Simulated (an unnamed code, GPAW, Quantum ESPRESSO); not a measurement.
# The (100) face of zinc-blende GaAs (slab Ga8As7): surface electronic structure

Wanted: the bands by layer, the work function or ionisation potential, and valence spectra of the (100) face of zinc-blende GaAs (slab Ga8As7).

Calculated with the unnamed code, Quantum ESPRESSO 7.5 and GPAW 26.7.0; DFT, PBE, plane-wave PAW, default files, scalar-relativistic, in the first sound run; inputs show where later runs differ.

### 1. The starting structure

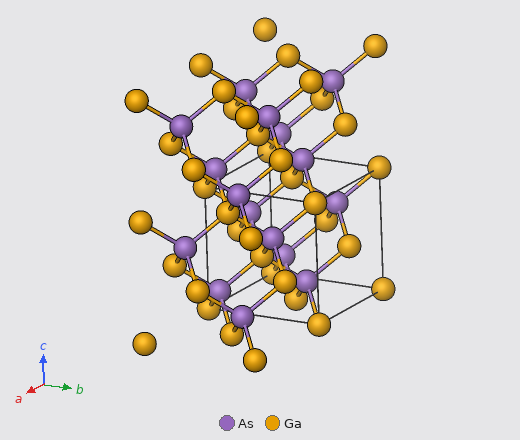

The starting structure, seen slightly off an axis (arsenic purple, gallium orange). 2×1×2 cells are drawn. This picture shows the conventional cell, with its axes. Bonds to atoms that aren't drawn are left out. Some periodic images of atoms are drawn too.

### 2. The crystal that the slab is cut from

The crystal itself, as given and without relaxation, is the reference for what the surface changes.

input.yaml

```yaml
crystal:
  lattice:
    - [0.0, 2.82685, 2.82685]
    - [2.82685, 0.0, 2.82685]
    - [2.82685, 2.82685, 0.0]
  atoms:
    - { symbol: As, position: [0.75, 0.75, 0.75] }
    - { symbol: Ga, position: [0.0, 0.0, 0.0] }
kpoints:
  mp_grid: { grid: [8, 8, 8] }
scf:
  occupations: { method: fermi_dirac, width: 0.05 }
  n_extra_bands: 4
hamiltonian:
  xc: pbe
  pseudopotentials: { kind: paw }
output:
  forces: true
  stress: true
```

Command:

```sh
$ dft run input.yaml --threads 4 --pin off --max-ram 14336MiB --backend cpu --events-out ev --progress --plain --runs-dir out
```

Numbers of over 12 decimals in the logs are rounded to 6 here.

The program printed:

```text
scf.n_extra_bands = 4 over 14 filled bands (N_el = 28.0): the run solves 18 bands
Engine: dft, aarch64-unknown-linux-gnu
Pseudopotentials: kind: paw
Pseudopotential: As, paw, valence charge 15, recommended cutoff 420 eV (normal), As.paw
Pseudopotential: Ga, paw, valence charge 13, recommended cutoff 420 eV (normal), Ga.paw
Functional definition: PBE
  parameter kappa = 0.804
  parameter beta = 0.066725
  exchange = pbe_x(kappa = kappa, mu = beta*pi^2/3)
  correlation = pbe_c(beta = beta)
Crystal: 2 atoms, lattice volume = 45.179 Å³
Basis set: ecut = 420 eV, 893 PW (Γ), exchange–correlation on 54×54×54 points (8 copies of the dense FFT grid, shifted against one another)
Bands: 18, of which v1, the nominal top of the filled ones, is band 14 counted from 1 (13 counted from 0)
Symmetry: 24 space group operations
Space group: F-43m (ITA 216), of the structure as read, at distance tolerance 3.6e-5 Å
k-points: 29 of 512 (time reversal used)
Non-local potential: As, projectors of the file, l = 0: 2, l = 1: 2, l = 2: 3, l = 3: 1
Non-local potential: Ga, projectors of the file, l = 0: 2, l = 1: 2, l = 2: 3, l = 3: 1
PAW form: soft (Blöchl's): semilocal exchange-correlation on the pseudo side does not see the compensation charge
PAW one-centre angular grid: As, 590 points (default); XC on 64 Gauss nodes
PAW one-centre angular grid: Ga, 590 points (default); XC on 64 Gauss nodes
Initial density: superposition of atomic densities (neutral atoms: chi_scale 0, normalization atom), corrected by the library's trained network
Initial wavefunctions: pseudopotential atomic-orbital guess
Functional: x = pbe(κ = 0.804, μ = 0.219515), c = pbe(β = 0.066725)
SCF iter   1: F=—  HF=-8639.835146 eV  |F-HF|=—  |Δ(HF+E_count)|=         —  Δρ=1.75e-3  dr2=2.36e-3  ethr=1.77e-3  ⟨swp⟩=5.9  Hψ=2529  notcnv=0
preconditioner: auto → none  [insulator: Δε(μ)=0.507 eV  Ē_g=15.490 eV  σ=0.050 eV  W_gap=0.99  n_scr=14 (ndim 8)  ℏωp=23.4 eV  f_vac=0.086  D(μ)=0.00/eV (n_scr^D=0)  ε∞_Penn≈3.3]
SCF iter   2: F=—  HF=-8639.834119 eV  |F-HF|=—  |Δ(HF+E_count)|=   1.03e-3  Δρ=8.69e-4  dr2=3.17e-4  ethr=8.42e-6  ⟨swp⟩=2.0  Hψ=1039  notcnv=0
SCF iter   3: F=—  HF=-8639.834032 eV  |F-HF|=—  |Δ(HF+E_count)|=   8.69e-5  Δρ=2.67e-4  dr2=3.94e-5  ethr=1.13e-6  ⟨swp⟩=2.0  Hψ=783  notcnv=0
SCF iter   4: F=—  HF=-8639.834048 eV  |F-HF|=—  |Δ(HF+E_count)|=   1.61e-5  Δρ=1.34e-4  dr2=1.12e-5  ethr=1.41e-7  ⟨swp⟩=2.6  Hψ=785  notcnv=0
SCF iter   5: F=—  HF=-8639.834055 eV  |F-HF|=—  |Δ(HF+E_count)|=   6.96e-6  Δρ=3.79e-5  dr2=7.09e-7  ethr=3.99e-8  ⟨swp⟩=2.0  Hψ=638  notcnv=0
SCF iter   6: F=-8639.834055 eV  HF=-8639.834055 eV  |F-HF|=3.58e-10  |Δ(HF+E_count)|=   5.53e-7  Δρ=4.82e-6  dr2=1.83e-8  ethr=3.57e-10  ⟨swp⟩=4.3  Hψ=1876  notcnv=0
SCF 1 converged in 6 iterations: F = -8639.834055 eV  dr2 = 1.83e-8
  greatest PAW one-centre occupation: 0.999 electrons in one spin orbital (limit 2), on the As atom at site 0 (counted from 0), in its partial waves of l = 2
SCF converged after 6 iterations
Free energy (F): -8639.834055 eV
Harris-Foulkes:  -8639.834055 eV  (|F-HF|=3.58e-10)
Internal energy: -8639.834030 eV  (E = F + TS)
E sigma→0 (E₀):  -8639.834043 eV
Entropy (-TS):   -0.000025 eV (-0.013 meV/atom)
Fermi energy:    8.471063 eV
--- Per-component energies (eV) ---
  E_band       = -311.943658
  E_kinetic    = 219.488615
  E_local      = -3915.502156  (includes V_loc(G=0)·N_el)
  E_nonlocal   = -245.780403
  E_hartree    = 1973.458156
  E_xc         = -148.501547
  E_vxc        = -137.537159  (∫ρ·V_xc dr)
  E_paw        = -3824.268769  (= ΣΔE_a)
  E_vpaw       = -179.532914  (= ΣTr[D̂ρ^β])
  E_aug_tail   = -0.000138  (compensation charges beyond the density's cutoff)
  E_ewald      = -2698.727786
  E_smearing   = -0.000025  (= −TS)
  E_closure    = 0.000000  (closes the sum)
  Σ components = -8639.834055   (vs F -8639.834055, Δ=0.00e0)
--- Forces (eV/Å), atoms counted from 1 ---
  atom   1  As     0.00000000    -0.00000000     0.00000000
  atom   2  Ga    -0.00000000     0.00000000     0.00000000
  max |Σ_I F_I| component: 1.67e-16 eV/Å
--- Stress (GPa, compression-positive) ---
        3.270605      -0.000000       0.000000
       -0.000000       3.270605       0.000000
       -0.000000       0.000000       3.270605
  P = ⅓ Tr σ = 3.2706 GPa (32.706 kbar)
```

The job ended after 0.68 s (4 threads of Arm Neoverse V2, shared host; peak memory 0.33 GiB).

In the SCF lines HF is the Harris–Foulkes energy and dr2 the Hartree energy of the density residual, in eV; the loop may stop once dr2 is under the threshold and the program's other checks hold. Hψ counts applications of the Hamiltonian.

Numbers from this step:

| Quantity | Value |
| --- | --- |
| free energy | -8639.8341 eV |
| Fermi energy | 8.471 eV |
| gap by band count | 0.5155 eV |
| symmetry operations | 24 |
| pressure | 3.271 GPa |

At this lattice the functional leaves a pressure of 3.3 GPa, which widens the bands against the functional's own equilibrium.

The run ends at a pressure of 3.27 GPa.

### 3. Relaxing the atoms

System of this step: Ga8As7. The cell holds 15 atoms: 8 Ga and 7 As. Cell: a = 3.998 Å, b = 5.654 Å, c = 32.788 Å, α = 90.0°, β = 90.0°, γ = 135.0°. It derives from GaAs. How the cell was made: not stoichiometric; both faces alike. Regions: L1, 1 atom (1 Ga); L2, 1 atom (1 As); L3, 1 atom (1 Ga); mid, 1 atom (1 As); rest, 11 atoms (5 As and 6 Ga). Vacuum lies along c.

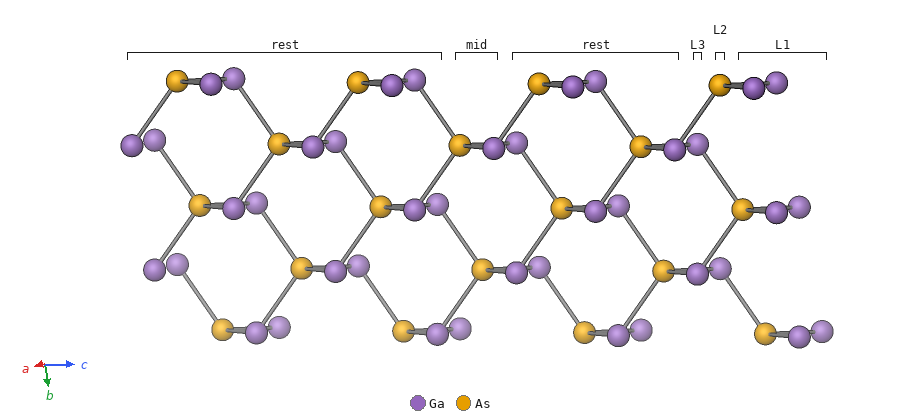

The cell of this step (gallium purple, arsenic orange). 1×2×1 cells are drawn. Some periodic images of atoms are drawn too.

The cut or typed positions aren't at rest, and spectra shift with geometry, so the relaxation comes first. 5 atoms are held to stand for the bulk.

input.yaml

```yaml
crystal:
  lattice:
    - [3.9977696088, 0.0, 0.0]
    - [-3.9977696088, 3.9977696088, 0.0]
    - [0.0, 0.0, 32.78795]
  atoms:
    - { symbol: Ga, position: [1.0, 1.0, 0.801756438] }
    - { symbol: As, position: [0.5, 1.0, 0.758648375] }
    - { symbol: Ga, position: [1.0, 0.5, 0.715540313] }
    - { symbol: As, position: [0.5, 0.5, 0.67243225] }
    - { symbol: Ga, position: [1.0, 1.0, 0.629324188] }
    - { symbol: As, position: [0.5, 1.0, 0.586216125] }
    - { symbol: Ga, position: [1.0, 0.5, 0.543108063] }
    - { symbol: As, position: [0.5, 0.5, 0.5] }
    - { symbol: Ga, position: [1.0, 1.0, 0.456891937] }
    - { symbol: As, position: [0.5, 1.0, 0.413783875] }
    - { symbol: Ga, position: [1.0, 0.5, 0.370675812] }
    - { symbol: As, position: [0.5, 0.5, 0.32756775] }
    - { symbol: Ga, position: [1.0, 1.0, 0.284459687] }
    - { symbol: As, position: [0.5, 1.0, 0.241351625] }
    - { symbol: Ga, position: [1.0, 0.5, 0.198243562] }
kpoints:
  mp_grid: { grid: [10, 10, 1] }
scf:
  occupations: { method: fermi_dirac, width: 0.05 }
  n_extra_bands: 13
hamiltonian:
  xc: pbe
  pseudopotentials: { kind: paw }
output:
  forces: true
  write_potential: true
  volumetric_format: []
relax:
  f_tol: 0.03
  max_steps: 45
  constraints: [{ sites: [5, 6, 7, 8, 9] }]
```

The program printed:

```text
[...]
Crystal: 15 atoms, lattice volume = 524.022 Å³
Basis set: ecut = 420 eV, 10261 PW (Γ), exchange–correlation on 54×80×450 points (8 copies of the dense FFT grid, shifted against one another)
Bands: 118, of which v1, the nominal top of the filled ones, is band 105 counted from 1 (104 counted from 0)
Symmetry: 8 space group operations
[...]
k-points: 21 of 100
[...]
SCF iter   1: F=—  HF=-64259.051625 eV  |F-HF|=—  |Δ(HF+E_count)|=         —  Δρ=2.88e-3  dr2=3.61e-1  ethr=1.77e-3  ⟨swp⟩=5.9  Hψ=8709  notcnv=0  defer=27
[...]
SCF iter   9: F=-64259.013767 eV  HF=-64259.013768 eV  |F-HF|=4.81e-7  |Δ(HF+E_count)|=   2.91e-6  Δρ=2.17e-5  dr2=3.56e-6  ethr=1.08e-8  ⟨swp⟩=10.8  Hψ=23698  notcnv=0
SCF 1 converged in 9 iterations: F = -64259.013767 eV  dr2 = 3.56e-6
[...]
relax step   1: F+E_penalty+E_count = -64259.01376724 eV  Δ(F+E_penalty+E_count) = +0.000e0 eV  max|allowed force component| = 1.029e0 eV/Å  Δτ_max = 0.0000 Å  (9 SCF iters, dr2 threshold 2.25e-5 eV, accepted)
[...]
iter 1 solved again at ethr=4.01e-5 eV; its pass at ethr=3.10e-3 eV (dr2=8.38e-2 eV) is discarded
[...]
SCF iter   7: F=-64259.225594 eV  HF=-64259.225609 eV  |F-HF|=1.58e-5  |Δ(HF+E_count)|=   5.69e-6  Δρ=6.15e-5  dr2=5.06e-5  ethr=3.17e-8  ⟨swp⟩=9.3  Hψ=21008  notcnv=0
SCF 2 converged in 7 iterations: F = -64259.225594 eV  dr2 = 5.06e-5
relax step   2: F+E_penalty+E_count = -64259.22559372 eV  Δ(F+E_penalty+E_count) = -2.118e-1 eV  max|allowed force component| = 2.708e-1 eV/Å  Δτ_max = 0.1946 Å  (7 SCF iters, dr2 threshold 6.62e-5 eV, accepted)
SCF iter   1: F=—  HF=-64259.282247 eV  |F-HF|=—  |Δ(HF+E_count)|=         —  Δρ=5.57e-3  dr2=8.76e-2  ethr=6.48e-4  ⟨swp⟩=4.0  Hψ=5393  notcnv=0  defer=68
[...]
SCF iter   9: F=-64259.275557 eV  HF=-64259.275558 eV  |F-HF|=6.43e-7  |Δ(HF+E_count)|=   8.12e-7  Δρ=9.75e-6  dr2=7.75e-7  ethr=2.19e-9  ⟨swp⟩=10.0  Hψ=21048  notcnv=0
SCF 3 converged in 9 iterations: F = -64259.275557 eV  dr2 = 7.75e-7
[...]
relax step   3: F+E_penalty+E_count = -64259.27555688 eV  Δ(F+E_penalty+E_count) = -4.996e-2 eV  max|allowed force component| = 4.436e-2 eV/Å  Δτ_max = 0.1804 Å  (9 SCF iters, dr2 threshold 4.58e-6 eV, accepted)
SCF iter   1: F=—  HF=-64259.275848 eV  |F-HF|=—  |Δ(HF+E_count)|=         —  Δρ=2.94e-4  dr2=3.01e-4  ethr=9.80e-7  ⟨swp⟩=2.0  Hψ=4426  notcnv=0  defer=107
[...]
SCF iter   7: F=-64259.275901 eV  HF=-64259.275901 eV  |F-HF|=4.30e-8  |Δ(HF+E_count)|=   2.42e-9  Δρ=1.08e-6  dr2=4.60e-8  ethr=4.78e-11  ⟨swp⟩=7.8  Hψ=15224  notcnv=0
SCF 4 converged in 7 iterations: F = -64259.275901 eV  dr2 = 4.60e-8
relax step   4: F+E_penalty+E_count = -64259.27590114 eV  Δ(F+E_penalty+E_count) = -3.443e-4 eV  max|allowed force component| = 7.410e-3 eV/Å  Δτ_max = 0.0081 Å  (7 SCF iters, accepted)
NSCF: frozen V_eff on 21 k-points
the band table was solved once a step of the walk had ended and its energy, with any forces and stress, was formed, with the checks that follow a solve (10620 applications of the Hamiltonian). They found nothing against the state; the energy, forces and stress were not computed again (output.eigenvalues in the input reference)
WARN: The output density's exchange-correlation potential varies sharply where the density is thin. Do not read a vacuum level from v_tot or v_xc, or from such a field of the output density. On a cell that repeats whose density bears no net charge and no dipole along the vacuum's axis use v_es (v_loc + v_h of the components); under efield.dipole_correction with no amplitude use v_es + v_field, which holds any externa [...]
SCF converged after 7 iterations
Free energy (F): -64259.275901 eV
[...]
Internal energy: -64259.213391 eV  (E = F + TS)
E sigma→0 (E₀):  -64259.244646 eV
Entropy (-TS):   -0.062510 eV (-4.167 meV/atom)
Fermi energy:    3.631233 eV
[...]
--- Forces (eV/Å), atoms counted from 1 ---
  atom   1  Ga     0.00000000     0.00000000     0.00207827
  atom   2  As    -0.00000000     0.00000000    -0.00600819
  atom   3  Ga    -0.00000000     0.00000000     0.00741046
  atom   4  As     0.00000000     0.00000000    -0.00679740
  atom   5  Ga    -0.00000000     0.00000000     0.00502146
  atom   6  As     0.00000000     0.00000000     0.29553749
  atom   7  Ga    -0.00000000     0.00000000     0.04383455
  atom   8  As     0.00000000     0.00000000    -0.00000000
  atom   9  Ga    -0.00000000     0.00000000    -0.04383455
  atom  10  As     0.00000000     0.00000000    -0.29553749
  atom  11  Ga    -0.00000000     0.00000000    -0.00502146
  atom  12  As     0.00000000     0.00000000     0.00679740
  atom  13  Ga    -0.00000000     0.00000000    -0.00741046
  atom  14  As    -0.00000000    -0.00000000     0.00600819
  atom  15  Ga     0.00000000     0.00000000    -0.00207827
  max |Σ_I F_I| component: 7.89e-17 eV/Å
--- Band table (eV; the first three rows and the last of 21) ---
  k-point 0: bands = [... 101 lower, 3.1873, 3.5303, 3.5303, 3.7849, 4.9417, 5.1387, 5.2388, 5.5659, ... 9 higher]
  k-point 1: bands = [... 101 lower, 3.2006, 3.5129, 3.6223, 3.6983, 5.1501, 5.3370, 5.5702, 5.6982, ... 9 higher]
  k-point 2: bands = [... 101 lower, 3.1869, 3.4527, 3.4728, 3.5484, 5.1227, 5.3630, 5.5626, 5.7618, ... 9 higher]
  k-point 20: bands = [... 101 lower, 1.0374, 1.0846, 3.3628, 3.3628, 4.1846, 4.2077, 5.2964, 5.5049, ... 9 higher]
--- Relaxed structure (4 steps of the walk, 4 accepted, 0 SCFs on fresh bases) ---
  F+E_penalty+E_count = -64259.27590114 eV   max|allowed force component| = 7.410e-3 eV/Å
  atoms:
    - { symbol: Ga, position: [1.0, 1.0, 0.813440] }
    - { symbol: As, position: [0.5, 1.0, 0.764165] }
    - { symbol: Ga, position: [1.0, 0.5, 0.719898] }
    - { symbol: As, position: [0.5, 0.5, 0.675268] }
    - { symbol: Ga, position: [1.0, 1.0, 0.630930] }
    - { symbol: As, position: [0.5, 1.0, 0.586216] }
    - { symbol: Ga, position: [1.0, 0.5, 0.543108] }
    - { symbol: As, position: [0.5, 0.5, 0.500000] }
    - { symbol: Ga, position: [1.0, 1.0, 0.456892] }
    - { symbol: As, position: [0.5, 1.0, 0.413784] }
    - { symbol: Ga, position: [1.0, 0.5, 0.369070] }
    - { symbol: As, position: [0.5, 0.5, 0.324732] }
    - { symbol: Ga, position: [1.0, 1.0, 0.280102] }
    - { symbol: As, position: [0.5, 1.0, 0.235835] }
    - { symbol: Ga, position: [1.0, 0.5, 0.186560] }
```

The job ended after 3.2 min (4 threads; peak memory 2.1 GiB).

Relaxation path:

| step | energy less that of the first step (eV) | largest force component (eV/Å) |
| --- | --- | --- |
| 1 | 0.0000 | 1.0294 |
| 2 | -0.2118 | 0.2708 |
| 3 | -0.2618 | 0.0444 |
| 4 | -0.2621 | 0.0074 |

The run keeps the 8 symmetry operations that it works with, so distortions that break them were not tested.

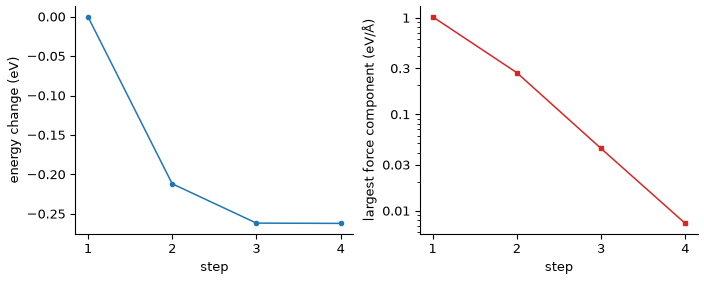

Energy and largest force along the relaxation.

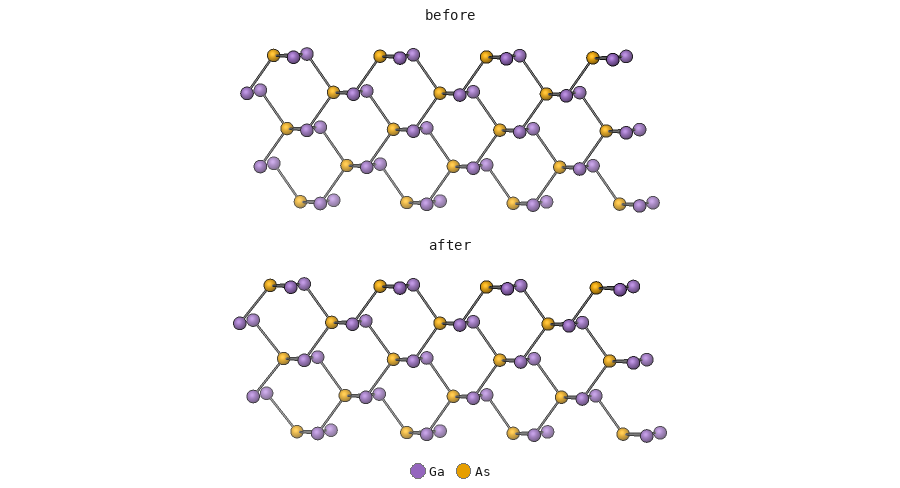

The structure before and after the relaxation, drawn at the same scale.

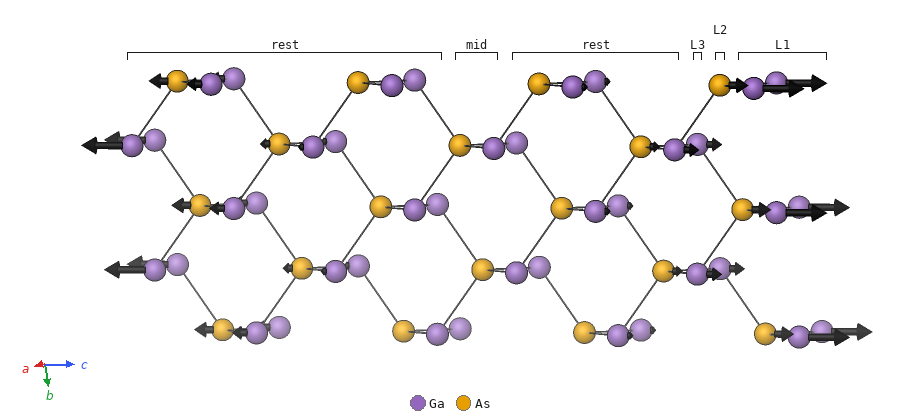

Displacements in the relaxation, exaggerated; the longest in the cell stands for 0.38 Å. 1×2×1 cells are drawn. Some periodic images of atoms are drawn too.

The atoms that moved most (Å):

| atom | dx | dy | dz | length |
| --- | --- | --- | --- | --- |
| Ga1 | 0.000 | 0.000 | 0.383 | 0.383 |
| Ga15 | 0.000 | 0.000 | -0.383 | 0.383 |
| As2 | 0.000 | 0.000 | 0.181 | 0.181 |
| As14 | 0.000 | 0.000 | -0.181 | 0.181 |
| Ga3 | 0.000 | 0.000 | 0.143 | 0.143 |
| Ga13 | 0.000 | 0.000 | -0.143 | 0.143 |
| As4 | 0.000 | 0.000 | 0.093 | 0.093 |
| As12 | 0.000 | 0.000 | -0.093 | 0.093 |

Numbers from this step:

```
free energy               : -64259.2759 eV
energy at zero smearing   : -64259.2446 eV
smearing term TS          : 0.06251 eV
Fermi energy              : 3.631 eV
symmetry operations       : 8
work function, upper face : 4.715 eV
work function, lower face : 4.715 eV
```

The relaxation ends 17 meV an atom lower, with a largest force component of 0.0074 eV/Å on the free atoms.

(Continued in part 2 of 8.)

[Logs are printed without paths, hosts, clocks, repeated set-up lines and the standing remarks that a program may print on its own settings, such as how far it seeks lower states.]

[Hosts, paths, dates, database ids (printed as entryN), source tags and the programs' standing remarks are cut or masked in the printed files.]

[Maps of the electrostatic potential energy from the unnamed code leave out the sawtooth potential of an applied field or a dipole correction, so their vacuum need not be flat; work functions include it.]
